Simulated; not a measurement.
# AlAsH (quartet): PBE, r2SCAN, PBE0, B3LYP, r2SCAN0 over vertical spin and charge gaps and displaced geometries, cc-pVDZ

Aim: run AlAsH (quartet) with these functionals over vertical spin and charge gaps and displaced geometries, and hold them against the top wave-function level at the same points.

Method: cc-pVDZ, all electrons in the functionals; program: unnamed code, Gaussian basis.

To be run: PBE, r2SCAN, PBE0, B3LYP, r2SCAN0, at charge 0, quartet; charge 0, doublet; charge 0, sextet; charge 1, triplet; charge 1, quintet; displaced geometry v1; displaced geometry v2 (not every functional at every point).

32 further runs of the same task are left out: 15 for a known fault of the program, 6 that didn't finish, 11 set aside as unsound or not needed.

## (1) The system

The geometry is a PBE0/def2-TZVP stationary point (not a proven minimum). No spin-orbit coupling is included. The filled d shell of As may be among the frozen orbitals whatever the setting's name suggests; the logs give the count.

3 atoms, charge 0, spin multiplicity 4.

Atoms are counted from 1 here; the program's logs count them from 0.

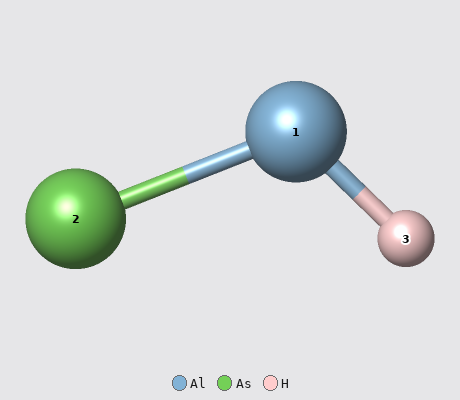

The geometry (aluminium light blue, arsenic green, hydrogen pink); atoms are numbered from 1 in the order of the file.

No dispersion term is added. B3LYP takes the VWN-RPA correlation.

The geometry shown and the zero of energy belong to the point charge 0, quartet. The yardstick, UCCSDT(Q), and other wave-function levels (R restricted, U unrestricted, valence and pair active spaces) come from earlier runs.

## (2) PBE, charge 0, quartet

File in.yaml:

```yaml
crystal:
  periodic: [false, false, false]
  atoms:
    - {symbol: Al, position_ang: [0.000000, -0.117481, 1.805728]}
    - {symbol: As, position_ang: [0.000000, 0.024611, -0.684636]}
    - {symbol: H, position_ang: [0.000000, 1.315495, 2.552431]}
basis:
  gaussian: {orbitals: cc-pVDZ}
magnetization: {spin_polarized: true, initial_magnetization: 3}
hamiltonian: {xc: {name: PBE}}
output: {orbitals: {seedname: orbitals}}
```

Run with:

```bash
$ dft run in.yaml --threads 1 --pin off --events-out ev --progress --plain --max-ram 2393MiB
```

The log of the run, shortened:

```text
Functional definition: PBE
  name "PBE"
  cite "Perdew, Burke & Ernzerhof, Phys. Rev. Lett. 77, 3865 (1996) doi:10.1103/PhysRevLett.77.3865"
  parent pbe
[...]
553 factors; integrals over basis functions are off by at most 1.0e-3 eV
[...]
mean field -67438.49504990 eV, -2478.3189816302 hartree, gradient 2.5e-5 eV, S^2 3.753843; 4 other end points of the search recorded, 0 dependent functions left out
reference -67438.49508239 eV, -2478.3189828239 hartree; 25, 22 occupied and 25, 28 virtual orbitals, 553 factors
Total energy: -67438.49508239 eV, -2478.3189828239 hartree
```

Wall time 1.9 s (1 thread of Intel Xeon 6975P-C, shared host).

From the report: ⟨S²⟩ of the determinant 3.754 (pure quartet: 3.75).

## (3) PBE, charge 0, doublet

Changes to in.yaml since step 2:

```diff
@@ -8,3 +8,3 @@
   gaussian: {orbitals: cc-pVDZ}
-magnetization: {spin_polarized: true, initial_magnetization: 3}
+magnetization: {spin_polarized: true, initial_magnetization: 1}
 hamiltonian: {xc: {name: PBE}}
```

Launched as before.

The log of the run, shortened:

```text
Functional definition: PBE
  name "PBE"
  cite "Perdew, Burke & Ernzerhof, Phys. Rev. Lett. 77, 3865 (1996) doi:10.1103/PhysRevLett.77.3865"
  parent pbe
[...]
553 factors; integrals over basis functions are off by at most 1.0e-3 eV
[...]
mean field -67438.77734209 eV, -2478.3293556766 hartree, gradient 7.8e-6 eV, S^2 1.269023; 13 other end points of the search recorded, 0 dependent functions left out
reference -67438.77737305 eV, -2478.3293568145 hartree; 24, 23 occupied and 26, 27 virtual orbitals, 553 factors
Total energy: -67438.77737305 eV, -2478.3293568145 hartree
```

Wall time 6.5 s (1 thread of Intel Xeon 6975P-C, shared host).

From the report: ⟨S²⟩ of the determinant 1.269 (pure doublet: 0.75). The determinant is far from a pure spin state, so its energy mixes those of several spin states (harmless only where they are near-degenerate, as at dissociation).

From charge 0, quartet: -6.5 kcal/mol.

## (4) PBE, charge 0, sextet

Changes to in.yaml since step 3:

```diff
@@ -8,3 +8,3 @@
   gaussian: {orbitals: cc-pVDZ}
-magnetization: {spin_polarized: true, initial_magnetization: 1}
+magnetization: {spin_polarized: true, initial_magnetization: 5}
 hamiltonian: {xc: {name: PBE}}
```

The command is unchanged.

The log of the run, shortened:

```text
Functional definition: PBE
  name "PBE"
  cite "Perdew, Burke & Ernzerhof, Phys. Rev. Lett. 77, 3865 (1996) doi:10.1103/PhysRevLett.77.3865"
  parent pbe
[...]
553 factors; integrals over basis functions are off by at most 1.0e-3 eV
[...]
mean field -67435.16368827 eV, -2478.1965563484 hartree, gradient 2.4e-5 eV, S^2 8.752100; 0 other end points of the search recorded, 0 dependent functions left out
reference -67435.16372354 eV, -2478.1965576443 hartree; 26, 21 occupied and 24, 29 virtual orbitals, 553 factors
Total energy: -67435.16372354 eV, -2478.1965576443 hartree
```

Run time: 0.9 s. Hardware: 1 thread of Intel Xeon 6975P-C, shared host.

From the report: ⟨S²⟩ of the determinant 8.752 (pure sextet: 8.75).

From charge 0, quartet: +76.8 kcal/mol.

## (5) PBE, charge 1, triplet

Changes to in.yaml since step 4:

```diff
@@ -8,3 +8,4 @@
   gaussian: {orbitals: cc-pVDZ}
-magnetization: {spin_polarized: true, initial_magnetization: 5}
+total_charge: 1
+magnetization: {spin_polarized: true, initial_magnetization: 2}
 hamiltonian: {xc: {name: PBE}}
```

The command is unchanged.

The log of the run, shortened:

```text
Functional definition: PBE
  name "PBE"
  cite "Perdew, Burke & Ernzerhof, Phys. Rev. Lett. 77, 3865 (1996) doi:10.1103/PhysRevLett.77.3865"
  parent pbe
[...]
553 factors; integrals over basis functions are off by at most 1.0e-3 eV
[...]
mean field -67431.25279331 eV, -2478.0528336095 hartree, gradient 6.9e-5 eV, S^2 2.016707; 6 other end points of the search recorded, 0 dependent functions left out
reference -67431.25282794 eV, -2478.0528348819 hartree; 24, 22 occupied and 26, 28 virtual orbitals, 553 factors
Total energy: -67431.25282794 eV, -2478.0528348819 hartree
```

It took 2.3 s on 1 thread of Intel Xeon 6975P-C, shared host.

From the report: ⟨S²⟩ of the determinant 2.017 (pure triplet: 2.00).

From charge 0, quartet: +167.0 kcal/mol.

## (6) PBE, charge 1, quintet

Changes to in.yaml since step 5:

```diff
@@ -9,3 +9,3 @@
 total_charge: 1
-magnetization: {spin_polarized: true, initial_magnetization: 2}
+magnetization: {spin_polarized: true, initial_magnetization: 4}
 hamiltonian: {xc: {name: PBE}}
```

Launched as before.

The log of the run, shortened:

```text
Functional definition: PBE
  name "PBE"
  cite "Perdew, Burke & Ernzerhof, Phys. Rev. Lett. 77, 3865 (1996) doi:10.1103/PhysRevLett.77.3865"
  parent pbe
[...]
553 factors; integrals over basis functions are off by at most 1.0e-3 eV
[...]
mean field -67429.51910560 eV, -2477.9891217612 hartree, gradient 5.1e-5 eV, S^2 6.004355; 0 other end points of the search recorded, 0 dependent functions left out
reference -67429.51914197 eV, -2477.9891230976 hartree; 25, 21 occupied and 25, 29 virtual orbitals, 553 factors
Total energy: -67429.51914197 eV, -2477.9891230976 hartree
```

Wall time 0.9 s (1 thread of Intel Xeon 6975P-C, shared host).

From the report: ⟨S²⟩ of the determinant 6.004 (pure quintet: 6.00).

From charge 0, quartet: +207.0 kcal/mol.

## (7) PBE, displaced geometry v1

File in.yaml:

```yaml
crystal:
  periodic: [false, false, false]
  atoms:
    - {symbol: Al, position_ang: [0.000145, -0.106152, 1.814374]}
    - {symbol: As, position_ang: [-0.000688, 0.019798, -0.687143]}
    - {symbol: H, position_ang: [0.047276, 1.369992, 2.507311]}
basis:
  gaussian: {orbitals: cc-pVDZ}
magnetization: {spin_polarized: true, initial_magnetization: 3}
hamiltonian: {xc: {name: PBE}}
output: {orbitals: {seedname: orbitals}}
```

Launched as before.

The log of the run, shortened:

```text
Functional definition: PBE
  name "PBE"
  cite "Perdew, Burke & Ernzerhof, Phys. Rev. Lett. 77, 3865 (1996) doi:10.1103/PhysRevLett.77.3865"
  parent pbe
[...]
553 factors; integrals over basis functions are off by at most 1.0e-3 eV
[...]
mean field -67438.50122967 eV, -2478.3192087323 hartree, gradient 2.5e-5 eV, S^2 3.753999; 4 other end points of the search recorded, 0 dependent functions left out
reference -67438.50126213 eV, -2478.3192099255 hartree; 25, 22 occupied and 25, 28 virtual orbitals, 553 factors
Total energy: -67438.50126213 eV, -2478.3192099255 hartree
```

Wall time 1.9 s (1 thread of Intel Xeon 6975P-C, shared host).

From the report: ⟨S²⟩ of the determinant 3.754 (pure quartet: 3.75).

From charge 0, quartet: -0.1 kcal/mol.

## (8) PBE, displaced geometry v2

File in.yaml:

```yaml
crystal:
  periodic: [false, false, false]
  atoms:
    - {symbol: Al, position_ang: [0.120896, -0.123342, 1.797254]}
    - {symbol: As, position_ang: [-0.043978, 0.027124, -0.681516]}
    - {symbol: H, position_ang: [0.032643, 1.285584, 2.547371]}
basis:
  gaussian: {orbitals: cc-pVDZ}
magnetization: {spin_polarized: true, initial_magnetization: 3}
hamiltonian: {xc: {name: PBE}}
output: {orbitals: {seedname: orbitals}}
```

The command is unchanged.

The log of the run, shortened:

```text
Functional definition: PBE
  name "PBE"
  cite "Perdew, Burke & Ernzerhof, Phys. Rev. Lett. 77, 3865 (1996) doi:10.1103/PhysRevLett.77.3865"
  parent pbe
[...]
553 factors; integrals over basis functions are off by at most 1.0e-3 eV
[...]
mean field -67438.48622881 eV, -2478.3186574610 hartree, gradient 2.3e-5 eV, S^2 3.753773; 4 other end points of the search recorded, 0 dependent functions left out
reference -67438.48626132 eV, -2478.3186586556 hartree; 25, 22 occupied and 25, 28 virtual orbitals, 553 factors
Total energy: -67438.48626132 eV, -2478.3186586556 hartree
```

Run time: 2 s. Hardware: 1 thread of Intel Xeon 6975P-C, shared host.

From the report: ⟨S²⟩ of the determinant 3.754 (pure quartet: 3.75).

From charge 0, quartet: +0.2 kcal/mol.

## (9) r2SCAN, charge 0, quartet

File in.yaml:

```yaml
crystal:
  periodic: [false, false, false]
  atoms:
    - {symbol: Al, position_ang: [0.000000, -0.117481, 1.805728]}
    - {symbol: As, position_ang: [0.000000, 0.024611, -0.684636]}
    - {symbol: H, position_ang: [0.000000, 1.315495, 2.552431]}
basis:
  gaussian: {orbitals: cc-pVDZ}
magnetization: {spin_polarized: true, initial_magnetization: 3}
hamiltonian: {xc: {name: r2SCAN}}
```

Launched as before.

The log of the run, shortened:

```text
Functional definition: r2SCAN
  name "r2SCAN"
  cite "Furness, Kaplan, Ning, Perdew & Sun, J. Phys. Chem. Lett. 11, 8208 (2020) doi:10.1021/acs.jpclett.0c02405"
  cite "Furness, Kaplan, Ning, Perdew & Sun, J. Phys. Chem. Lett. 11, 9248 (2020) doi:10.1021/acs.jpclett.0c03077"
  parent r2scan
[...]
553 factors; integrals over basis functions are off by at most 1.0e-3 eV
[...]
mean field -67450.42821417 eV, -2478.7575173286 hartree, gradient 1.1e-5 eV, S^2 3.758385; 0 other end points of the search recorded, 0 dependent functions left out
reference -67450.42822668 eV, -2478.7575177882 hartree; 25, 22 occupied and 25, 28 virtual orbitals, 553 factors
Total energy: -67450.42822668 eV, -2478.7575177882 hartree
```

Wall time 1.9 s (1 thread of Intel Xeon 6975P-C, shared host).

From the report: ⟨S²⟩ of the determinant 3.758 (pure quartet: 3.75).

## (10) r2SCAN, charge 0, doublet

Changes to in.yaml since step 9:

```diff
@@ -8,3 +8,4 @@
   gaussian: {orbitals: cc-pVDZ}
-magnetization: {spin_polarized: true, initial_magnetization: 3}
+magnetization: {spin_polarized: true, initial_magnetization: 1}
 hamiltonian: {xc: {name: r2SCAN}}
+output: {forces: true}
```

Launched as before.

The log of the run:

```text
Functional definition: r2SCAN
  name "r2SCAN"
  cite "Furness, Kaplan, Ning, Perdew & Sun, J. Phys. Chem. Lett. 11, 8208 (2020) doi:10.1021/acs.jpclett.0c02405"
  cite "Furness, Kaplan, Ning, Perdew & Sun, J. Phys. Chem. Lett. 11, 9248 (2020) doi:10.1021/acs.jpclett.0c03077"
  parent r2scan
  parameter k0 = 0.174
  parameter k1 = 0.065
  parameter a1 = 4.9479
  exchange = r2scan_x(k0 = k0, k1 = k1, a1 = a1)
  correlation = r2scan_c
553 factors; integrals over basis functions are off by at most 1.0e-3 eV
mean field evaluation 1: about -67448.2499 eV, gradient 1.2e1 eV
mean field evaluation 2: about -67420.4178 eV, gradient 4.6e1 eV
mean field evaluation 4: about -67449.9881 eV, gradient 5.0e0 eV
mean field evaluation 8: about -67450.2730 eV, gradient 1.6e-1 eV
mean field evaluation 16: about -67450.2735 eV, gradient 7.1e-3 eV
mean field evaluation 32: about -67450.2845 eV, gradient 2.6e-1 eV
mean field evaluation 64: about -67450.6472 eV, gradient 1.7e-4 eV
mean field evaluation 96: about -67450.4611 eV, gradient 8.3e-2 eV
mean field evaluation 128: about -67450.3713 eV, gradient 7.3e-1 eV
mean field -67450.64721350 eV, -2478.7655654054 hartree, gradient 6.1e-6 eV, S^2 1.450289; 12 other end points of the search recorded, 0 dependent functions left out
the calculation of the forces begins
reference -67450.64722588 eV, -2478.7655658602 hartree; 24, 23 occupied and 26, 27 virtual orbitals, 553 factors
Total energy: -67450.64722588 eV, -2478.7655658602 hartree
Atom 0 at     0.000000    -0.117481     1.805728 Å, force    -0.000000     0.441444    -1.058948 eV/Å
Atom 1 at     0.000000     0.024611    -0.684636 Å, force    -0.000000    -0.234535     0.842731 eV/Å
Atom 2 at     0.000000     1.315495     2.552431 Å, force     0.000000    -0.206909     0.216217 eV/Å
Dipole moment:    -0.000000    -0.083919     0.270892 e Å
```

Wall time 15 s (1 thread of Intel Xeon 6975P-C, shared host).

From the report: ⟨S²⟩ of the determinant 1.450 (pure doublet: 0.75). The determinant is far from a pure spin state, so its energy mixes those of several spin states (harmless only where they are near-degenerate, as at dissociation).

From charge 0, quartet: -5.1 kcal/mol.

## (11) r2SCAN, charge 0, sextet

Changes to in.yaml since step 10:

```diff
@@ -8,3 +8,3 @@
   gaussian: {orbitals: cc-pVDZ}
-magnetization: {spin_polarized: true, initial_magnetization: 1}
+magnetization: {spin_polarized: true, initial_magnetization: 5}
 hamiltonian: {xc: {name: r2SCAN}}
```

Launched as before.

The log of the run:

```text
Functional definition: r2SCAN
  name "r2SCAN"
  cite "Furness, Kaplan, Ning, Perdew & Sun, J. Phys. Chem. Lett. 11, 8208 (2020) doi:10.1021/acs.jpclett.0c02405"
  cite "Furness, Kaplan, Ning, Perdew & Sun, J. Phys. Chem. Lett. 11, 9248 (2020) doi:10.1021/acs.jpclett.0c03077"
  parent r2scan
  parameter k0 = 0.174
  parameter k1 = 0.065
  parameter a1 = 4.9479
  exchange = r2scan_x(k0 = k0, k1 = k1, a1 = a1)
  correlation = r2scan_c
553 factors; integrals over basis functions are off by at most 1.0e-3 eV
mean field evaluation 1: about -67446.3042 eV, gradient 7.9e0 eV
mean field evaluation 2: about -67443.4161 eV, gradient 1.6e1 eV
mean field evaluation 4: about -67447.1192 eV, gradient 6.1e-1 eV
mean field evaluation 8: about -67447.1228 eV, gradient 2.9e-2 eV
mean field evaluation 16: about -67447.1228 eV, gradient 3.4e-5 eV
mean field -67447.12278023 eV, -2478.6360448717 hartree, gradient 3.4e-5 eV, S^2 8.755093; 0 other end points of the search recorded, 0 dependent functions left out
the calculation of the forces begins
reference -67447.12279310 eV, -2478.6360453446 hartree; 26, 21 occupied and 24, 29 virtual orbitals, 553 factors
Total energy: -67447.12279310 eV, -2478.6360453446 hartree
Atom 0 at     0.000000    -0.117481     1.805728 Å, force     0.000000    -1.008655     2.071848 eV/Å
Atom 1 at     0.000000     0.024611    -0.684636 Å, force    -0.000000     0.432191    -1.799574 eV/Å
Atom 2 at     0.000000     1.315495     2.552431 Å, force    -0.000000     0.576464    -0.272273 eV/Å
Dipole moment:    -0.000000     0.050070    -0.621926 e Å
```

Wall time 2.2 s (1 thread of Intel Xeon 6975P-C, shared host).

From the report: ⟨S²⟩ of the determinant 8.755 (pure sextet: 8.75).

From charge 0, quartet: +76.2 kcal/mol.

## (12) r2SCAN, charge 1, triplet

Changes to in.yaml since step 11:

```diff
@@ -8,3 +8,4 @@
   gaussian: {orbitals: cc-pVDZ}
-magnetization: {spin_polarized: true, initial_magnetization: 5}
+total_charge: 1
+magnetization: {spin_polarized: true, initial_magnetization: 2}
 hamiltonian: {xc: {name: r2SCAN}}
```

Same command.

The log of the run:

```text
Functional definition: r2SCAN
  name "r2SCAN"
  cite "Furness, Kaplan, Ning, Perdew & Sun, J. Phys. Chem. Lett. 11, 8208 (2020) doi:10.1021/acs.jpclett.0c02405"
  cite "Furness, Kaplan, Ning, Perdew & Sun, J. Phys. Chem. Lett. 11, 9248 (2020) doi:10.1021/acs.jpclett.0c03077"
  parent r2scan
  parameter k0 = 0.174
  parameter k1 = 0.065
  parameter a1 = 4.9479
  exchange = r2scan_x(k0 = k0, k1 = k1, a1 = a1)
  correlation = r2scan_c
553 factors; integrals over basis functions are off by at most 1.0e-3 eV
mean field evaluation 1: about -67440.9038 eV, gradient 1.3e1 eV
mean field evaluation 2: about -67432.0819 eV, gradient 3.1e1 eV
mean field evaluation 4: about -67442.8690 eV, gradient 2.9e0 eV
mean field evaluation 8: about -67442.9728 eV, gradient 6.4e-2 eV
mean field evaluation 16: about -67442.9731 eV, gradient 1.5e-3 eV
mean field evaluation 32: about -67442.9731 eV, gradient 3.7e-5 eV
mean field -67442.97308164 eV, -2478.4835462611 hartree, gradient 3.7e-5 eV, S^2 2.023114; 2 other end points of the search recorded, 0 dependent functions left out
the calculation of the forces begins
reference -67442.97309462 eV, -2478.4835467383 hartree; 24, 22 occupied and 26, 28 virtual orbitals, 553 factors
Total energy: -67442.97309462 eV, -2478.4835467383 hartree
Atom 0 at     0.000000    -0.117481     1.805728 Å, force    -0.000000     1.084033    -0.979200 eV/Å
Atom 1 at     0.000000     0.024611    -0.684636 Å, force    -0.000000    -0.476691     0.518667 eV/Å
Atom 2 at     0.000000     1.315495     2.552431 Å, force     0.000000    -0.607342     0.460533 eV/Å
Dipole moment:    -0.000000    -0.293082     1.123197 e Å
```

Run time: 2.8 s. Hardware: 1 thread of Intel Xeon 6975P-C, shared host.

From the report: ⟨S²⟩ of the determinant 2.023 (pure triplet: 2.00).

From charge 0, quartet: +171.9 kcal/mol.

## (13) r2SCAN, charge 1, quintet

Changes to in.yaml since step 12:

```diff
@@ -9,4 +9,3 @@
 total_charge: 1
-magnetization: {spin_polarized: true, initial_magnetization: 2}
+magnetization: {spin_polarized: true, initial_magnetization: 4}
 hamiltonian: {xc: {name: r2SCAN}}
-output: {forces: true}
```

Same command.

The log of the run, shortened:

```text
Functional definition: r2SCAN
  name "r2SCAN"
  cite "Furness, Kaplan, Ning, Perdew & Sun, J. Phys. Chem. Lett. 11, 8208 (2020) doi:10.1021/acs.jpclett.0c02405"
  cite "Furness, Kaplan, Ning, Perdew & Sun, J. Phys. Chem. Lett. 11, 9248 (2020) doi:10.1021/acs.jpclett.0c03077"
  parent r2scan
[...]
553 factors; integrals over basis functions are off by at most 1.0e-3 eV
[...]
mean field -67441.38179325 eV, -2478.4250674914 hartree, gradient 4.1e-5 eV, S^2 6.010658; 0 other end points of the search recorded, 0 dependent functions left out
reference -67441.38180618 eV, -2478.4250679668 hartree; 25, 21 occupied and 25, 29 virtual orbitals, 553 factors
Total energy: -67441.38180618 eV, -2478.4250679668 hartree
```

Run time: 1.8 s. Hardware: 1 thread of Intel Xeon 6975P-C, shared host.

From the report: ⟨S²⟩ of the determinant 6.011 (pure quintet: 6.00).

From charge 0, quartet: +208.6 kcal/mol.

## (14) r2SCAN, displaced geometry v1

File in.yaml:

```yaml
crystal:
  periodic: [false, false, false]
  atoms:
    - {symbol: Al, position_ang: [0.000145, -0.106152, 1.814374]}
    - {symbol: As, position_ang: [-0.000688, 0.019798, -0.687143]}
    - {symbol: H, position_ang: [0.047276, 1.369992, 2.507311]}
basis:
  gaussian: {orbitals: cc-pVDZ}
magnetization: {spin_polarized: true, initial_magnetization: 3}
hamiltonian: {xc: {name: r2SCAN}}
output: {forces: true}
```

The command is unchanged.

The log of the run:

```text
Functional definition: r2SCAN
  name "r2SCAN"
  cite "Furness, Kaplan, Ning, Perdew & Sun, J. Phys. Chem. Lett. 11, 8208 (2020) doi:10.1021/acs.jpclett.0c02405"
  cite "Furness, Kaplan, Ning, Perdew & Sun, J. Phys. Chem. Lett. 11, 9248 (2020) doi:10.1021/acs.jpclett.0c03077"
  parent r2scan
  parameter k0 = 0.174
  parameter k1 = 0.065
  parameter a1 = 4.9479
  exchange = r2scan_x(k0 = k0, k1 = k1, a1 = a1)
  correlation = r2scan_c
553 factors; integrals over basis functions are off by at most 1.0e-3 eV
mean field evaluation 1: about -67449.8736 eV, gradient 7.0e0 eV
mean field evaluation 2: about -67450.1827 eV, gradient 4.5e0 eV
mean field evaluation 4: about -67450.4293 eV, gradient 3.6e-1 eV
mean field evaluation 8: about -67450.4290 eV, gradient 8.5e-3 eV
mean field evaluation 16: about -67450.4291 eV, gradient 1.2e-5 eV
mean field -67450.42905072 eV, -2478.7575480712 hartree, gradient 1.2e-5 eV, S^2 3.758709; 0 other end points of the search recorded, 0 dependent functions left out
the calculation of the forces begins
reference -67450.42906320 eV, -2478.7575485297 hartree; 25, 22 occupied and 25, 28 virtual orbitals, 553 factors
Total energy: -67450.42906320 eV, -2478.7575485297 hartree
Atom 0 at     0.000145    -0.106152     1.814374 Å, force     0.002355     0.073718     0.035375 eV/Å
Atom 1 at    -0.000688     0.019798    -0.687143 Å, force    -0.000609    -0.017107    -0.041316 eV/Å
Atom 2 at     0.047276     1.369992     2.507311 Å, force    -0.001746    -0.056611     0.005941 eV/Å
Dipole moment:    -0.003556    -0.120498     0.096979 e Å
```

Run time: 2.2 s. Hardware: 1 thread of Intel Xeon 6975P-C, shared host.

From the report: ⟨S²⟩ of the determinant 3.759 (pure quartet: 3.75).

From charge 0, quartet: 0.0 kcal/mol.

[end of part 1 of 3]
